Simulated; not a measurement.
# Al2Cu: energy landscapes, part 2 of 2

This session takes Al2Cu and sets out to compute the harmonic modes and freeze in mode 4 at growing amplitude.

DFT PBEsol, scalar-relativistic, plane waves, PAW. Earlier steps stand in the parts before.

### 8 Point x = 0.075 Å

Contents of input.yaml:

```yaml
crystal:
  lattice:
    - [-2.0246315468, 2.0246315468, 2.8630136658]
    - [2.0246315468, -2.0246315468, 2.8630136658]
    - [2.0246315468, 2.0246315468, -2.8630136658]
  atoms:
    - { symbol: Al, position: [0.75, 0.2685218886, 0.5185218886] }
    - { symbol: Al, position: [0.25, 0.7685218886, 0.5185218886] }
    - { symbol: Cu, position: [0.5, 0.4842712665, -0.0157287335] }
basis:
  ecutwfc: 420
kpoints:
  mp_grid: { grid: [16, 16, 16] }
hamiltonian:
  xc: pbesol
scf:
  occupations: { method: gaussian, width: 0.15 }
output:
  forces: true
  stress: true
  eigenvalues: true
```

Command:

```sh
> dft run input.yaml --threads 2 --pin off --max-ram 5120MiB --backend cpu --events-out ev --progress --plain --runs-dir out
```

Standard output (excerpt; [...] marks lines left out):

```text
[...]
SCF converged after 7 iterations
Free energy (F): -7638.346715 eV
[...]
E sigma→0 (E₀):  -7638.342037 eV
Entropy (-TS):   -0.009356 eV (-3.119 meV/atom)
Fermi energy:    9.365244 eV
[...]
--- Forces (eV/Å), atoms counted from 1 ---
  atom   1  Al    -0.53931799     0.00000000     0.12060828
  atom   2  Al    -0.53931799     0.00000000    -0.12060828
  atom   3  Cu     1.07863819     0.00000000     0.00000000
[...]
--- Stress (GPa, compression-positive) ---
        1.373661       0.000000       0.000000
        0.000000      -0.137693       0.000000
        0.000000       0.000000       1.017067
  P = ⅓ Tr σ = 0.7510 GPa (7.510 kbar)
--- Band table (eV; the first three rows and the last of 621) ---
  k-point 0: bands = ["-104.2243", "-61.7269", "-61.7268", "-61.7160", "-0.9481", "4.7398", "4.7578", "4.7599", "5.3224", "5.3303", "11.9763", "12.0025", "12.2425", "12.3574", "12.5740", "12.6128", "13.7992"]
[...]
```

Run time: 24 s. Hardware: 2 threads of Arm Neoverse V2, shared host; peak memory 0.76 GiB.

### 9 x = 0.263 Å

input.yaml: that of step 8 with these lines changed.

```diff
@@ -6,5 +6,5 @@
   atoms:
-    - { symbol: Al, position: [0.75, 0.2685218886, 0.5185218886] }
-    - { symbol: Al, position: [0.25, 0.7685218886, 0.5185218886] }
-    - { symbol: Cu, position: [0.5, 0.4842712665, -0.0157287335] }
+    - { symbol: Al, position: [0.75, 0.3148266102, 0.5648266102] }
+    - { symbol: Al, position: [0.25, 0.8148266102, 0.5648266102] }
+    - { symbol: Cu, position: [0.5, 0.4449494327, -0.0550505673] }
 basis:
```

Command:

```sh
> dft run input.yaml --threads 2 --pin off --max-ram 5120MiB --backend cpu --events-out ev --progress --plain --runs-dir out
```

Standard output (excerpt; [...] marks lines left out):

```text
Warning: RAYON_NUM_THREADS=2 ignored (pool sized by the plan → 2); use --threads N
[...]
[... 4 set-up lines as earlier in the session ...]
[...]
Crystal: 3 atoms, lattice volume = 46.943 Å³
Basis set: ecut = 420 eV, 941 PW (Γ), exchange–correlation on 60×60×60 points (8 copies of the dense FFT grid, shifted against one another)
Bands: 17, of which v1, the nominal top of the filled ones, is band 13 counted from 1 (12 counted from 0)
[... 2 set-up lines as earlier in the session ...]
k-points: 621 of 4096 (time reversal used)
[...]
SCF converged after 8 iterations
Free energy (F): -7637.390824 eV
[...]
E sigma→0 (E₀):  -7637.386172 eV
Entropy (-TS):   -0.009303 eV (-3.101 meV/atom)
Fermi energy:    9.387390 eV
[...]
--- Forces (eV/Å), atoms counted from 1 ---
  atom   1  Al    -2.39265166     0.00000000     1.65096627
  atom   2  Al    -2.39265166     0.00000000    -1.65096627
  atom   3  Cu     4.78541329     0.00000000     0.00000000
[...]
--- Stress (GPa, compression-positive) ---
       15.526536       0.000000       0.000000
        0.000000      -1.564524       0.000000
        0.000000       0.000000      14.156435
  P = ⅓ Tr σ = 9.3728 GPa (93.728 kbar)
--- Band table (eV; the first three rows and the last of 621) ---
  k-point 0: bands = ["-104.4313", "-61.9928", "-61.9702", "-61.8506", "-0.9503", "4.3936", "4.5781", "4.6224", "4.9873", "5.1025", "11.1470", "11.3817", "12.2418", "12.3505", "12.9717", "13.4169", "14.2579"]
[...]
```

Wall time 26 s (2 threads of Arm Neoverse V2, shared host); peak memory 0.75 GiB.

### 10 Point x = 0.188 Å

input.yaml: that of step 9 with these lines changed.

```diff
@@ -6,5 +6,5 @@
   atoms:
-    - { symbol: Al, position: [0.75, 0.3148266102, 0.5648266102] }
-    - { symbol: Al, position: [0.25, 0.8148266102, 0.5648266102] }
-    - { symbol: Cu, position: [0.5, 0.4449494327, -0.0550505673] }
+    - { symbol: Al, position: [0.75, 0.2963047215, 0.5463047215] }
+    - { symbol: Al, position: [0.25, 0.7963047215, 0.5463047215] }
+    - { symbol: Cu, position: [0.5, 0.4606781662, -0.0393218338] }
 basis:
```

Command:

```sh
> dft run input.yaml --threads 2 --pin off --max-ram 5120MiB --backend cpu --events-out ev --progress --plain --runs-dir out
```

Standard output (excerpt; [...] marks lines left out):

```text
[...]
SCF converged after 7 iterations
Free energy (F): -7637.928718 eV
[...]
E sigma→0 (E₀):  -7637.924070 eV
Entropy (-TS):   -0.009297 eV (-3.099 meV/atom)
Fermi energy:    9.376815 eV
[...]
--- Forces (eV/Å), atoms counted from 1 ---
  atom   1  Al    -1.52106972     0.00000000     0.79503483
  atom   2  Al    -1.52106972     0.00000000    -0.79503483
  atom   3  Cu     3.04211606     0.00000000     0.00000000
[...]
--- Stress (GPa, compression-positive) ---
        8.241109       0.000000       0.000000
        0.000000      -0.875579       0.000000
        0.000000       0.000000       6.689806
  P = ⅓ Tr σ = 4.6851 GPa (46.851 kbar)
--- Band table (eV; the first three rows and the last of 621) ---
  k-point 0: bands = ["-104.3196", "-61.8474", "-61.8415", "-61.7769", "-0.9500", "4.5756", "4.6797", "4.6981", "5.1679", "5.2225", "11.4716", "11.6094", "12.2425", "12.3544", "12.8469", "13.0909", "14.0503"]
[...]
```

It took 17 s on 2 threads of Arm Neoverse V2, shared host; peak memory 0.75 GiB.

### 11 Point x = 0.113 Å

input.yaml: that of step 10 with these lines changed.

```diff
@@ -6,5 +6,5 @@
   atoms:
-    - { symbol: Al, position: [0.75, 0.2963047215, 0.5463047215] }
-    - { symbol: Al, position: [0.25, 0.7963047215, 0.5463047215] }
-    - { symbol: Cu, position: [0.5, 0.4606781662, -0.0393218338] }
+    - { symbol: Al, position: [0.75, 0.2777828329, 0.5277828329] }
+    - { symbol: Al, position: [0.25, 0.7777828329, 0.5277828329] }
+    - { symbol: Cu, position: [0.5, 0.4764068997, -0.0235931003] }
 basis:
```

Command:

```sh
> dft run input.yaml --threads 2 --pin off --max-ram 5120MiB --backend cpu --events-out ev --progress --plain --runs-dir out
```

Standard output (excerpt; [...] marks lines left out):

```text
Warning: RAYON_NUM_THREADS=2 ignored (pool sized by the plan → 2); use --threads N
[...]
[... 4 set-up lines as earlier in the session ...]
[...]
Crystal: 3 atoms, lattice volume = 46.943 Å³
Basis set: ecut = 420 eV, 941 PW (Γ), exchange–correlation on 60×60×60 points (8 copies of the dense FFT grid, shifted against one another)
Bands: 17, of which v1, the nominal top of the filled ones, is band 13 counted from 1 (12 counted from 0)
[... 2 set-up lines as earlier in the session ...]
k-points: 621 of 4096 (time reversal used)
[...]
SCF iter   1: F=—  HF=-7638.255601 eV  |F-HF|=—  |Δ(HF+E_count)|=         —  Δρ=8.82e-3  dr2=1.99e-2  ethr=1.77e-3  ⟨swp⟩=5.2  Hψ=52848  notcnv=0
[...]
SCF iter   7: F=-7638.251772 eV  HF=-7638.251772 eV  |F-HF|=2.97e-8  |Δ(HF+E_count)|=   1.40e-7  Δρ=4.35e-6  dr2=1.27e-8  ethr=4.00e-10  ⟨swp⟩=2.8  Hψ=38857  notcnv=0
[...]
SCF converged after 7 iterations
Free energy (F): -7638.251772 eV
[...]
E sigma→0 (E₀):  -7638.247080 eV
Entropy (-TS):   -0.009384 eV (-3.128 meV/atom)
Fermi energy:    9.368226 eV
[...]
--- Forces (eV/Å), atoms counted from 1 ---
  atom   1  Al    -0.83398971     0.00000000     0.27487866
  atom   2  Al    -0.83398971     0.00000000    -0.27487866
  atom   3  Cu     1.66797848     0.00000000     0.00000000
[...]
--- Stress (GPa, compression-positive) ---
        3.047757       0.000000       0.000000
        0.000000      -0.326804       0.000000
        0.000000       0.000000       2.294317
  P = ⅓ Tr σ = 1.6718 GPa (16.718 kbar)
--- Band table (eV; the first three rows and the last of 621) ---
  k-point 0: bands = ["-104.2468", "-61.7550", "-61.7543", "-61.7302", "-0.9487", "4.7003", "4.7402", "4.7454", "5.2861", "5.3044", "11.8094", "11.8660", "12.2426", "12.3567", "12.6804", "12.7693", "13.8655"]
[...]
```

It took 18 s on 2 threads of Arm Neoverse V2, shared host; peak memory 0.75 GiB.

### 12 x = 0.037 Å

input.yaml: that of step 11 with these lines changed.

```diff
@@ -6,5 +6,5 @@
   atoms:
-    - { symbol: Al, position: [0.75, 0.2777828329, 0.5277828329] }
-    - { symbol: Al, position: [0.25, 0.7777828329, 0.5277828329] }
-    - { symbol: Cu, position: [0.5, 0.4764068997, -0.0235931003] }
+    - { symbol: Al, position: [0.75, 0.2592609443, 0.5092609443] }
+    - { symbol: Al, position: [0.25, 0.7592609443, 0.5092609443] }
+    - { symbol: Cu, position: [0.5, 0.4921356332, -0.0078643668] }
 basis:
```

Command:

```sh
> dft run input.yaml --threads 2 --pin off --max-ram 5120MiB --backend cpu --events-out ev --progress --plain --runs-dir out
```

Standard output (excerpt; [...] marks lines left out):

```text
[...]
SCF converged after 7 iterations
Free energy (F): -7638.402290 eV
[...]
E sigma→0 (E₀):  -7638.397634 eV
Entropy (-TS):   -0.009312 eV (-3.104 meV/atom)
Fermi energy:    9.363333 eV
[...]
--- Forces (eV/Å), atoms counted from 1 ---
  atom   1  Al    -0.26462723     0.00000000     0.02991931
  atom   2  Al    -0.26462723     0.00000000    -0.02991931
  atom   3  Cu     0.52925607     0.00000000     0.00000000
[...]
--- Stress (GPa, compression-positive) ---
        0.359059       0.000000       0.000000
        0.000000      -0.020389       0.000000
        0.000000       0.000000       0.272921
  P = ⅓ Tr σ = 0.2039 GPa (2.039 kbar)
--- Band table (eV; the first three rows and the last of 621) ---
  k-point 0: bands = ["-104.2109", "-61.7103", "-61.7103", "-61.7076", "-0.9477", "4.7636", "4.7681", "4.7686", "5.3441", "5.3459", "12.1349", "12.1410", "12.2424", "12.3578", "12.4533", "12.4624", "13.7576"]
[...]
```

Wall time 18 s (2 threads of Arm Neoverse V2, shared host); peak memory 0.75 GiB.

### 13 All points together

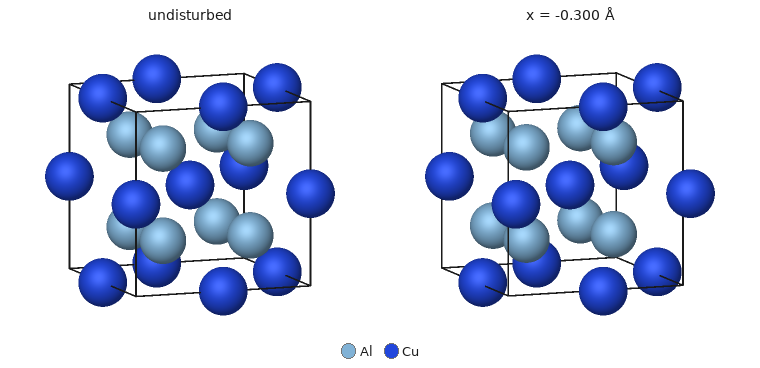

The undisturbed cell and the costliest point of the scan, at one scale, with neighbouring cells.

All points in order; energies are free energies above the reference cell:

```
 x (Å)  ΔE (meV/cell)  force along the mode (eV/Å)  pressure (GPa)
-0.300         1397.0                       10.773            12.4
-0.150          306.6                        4.284             3.0
 0.000            0.0                        0.000             0.0
 0.037           18.3                       -0.979             0.2
 0.075           73.9                       -1.995             0.8
 0.113          168.8                       -3.084             1.7
 0.188          491.9                       -5.626             4.7
 0.225          730.6                       -7.139             6.8
 0.263         1029.8                       -8.849             9.4
```

Not run, since symmetry makes them alike: 0.300 repeats -0.300, -0.225 repeats 0.225, 0.150 repeats -0.150, -0.075 repeats 0.075. Energy, pressure and gap are the same there.

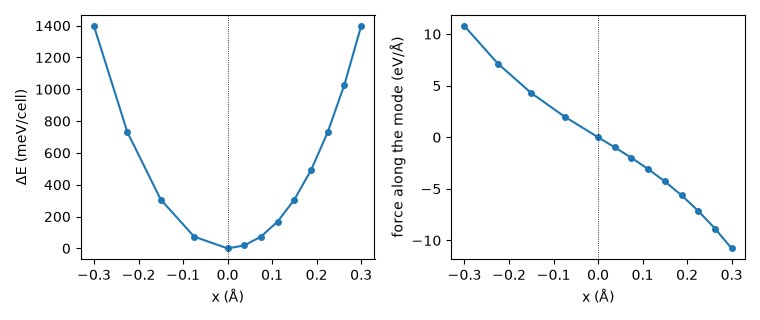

ΔE and force along the mode along the scan; points alike by symmetry are filled in.

### 14 Outcome

This closing draws on all 2 parts.

```
                                                               quantity                 value
                                                                  modes  9 from 0 to 290 cm⁻¹
                   harmonic wavenumber of the mode (freezing in a mode)              266 cm⁻¹
the same from the force at an amplitude of 0.037 Å (freezing in a mode)              267 cm⁻¹
```

Normal modes: the cell is stable against its own zone-centre modes, which says nothing of other wave vectors. Freezing in a mode: the force at the smallest amplitude gives 267 cm⁻¹ against 266 cm⁻¹ from the phonon run, so the curve is close to a parabola there. No sampled point lies below the undisturbed cell.
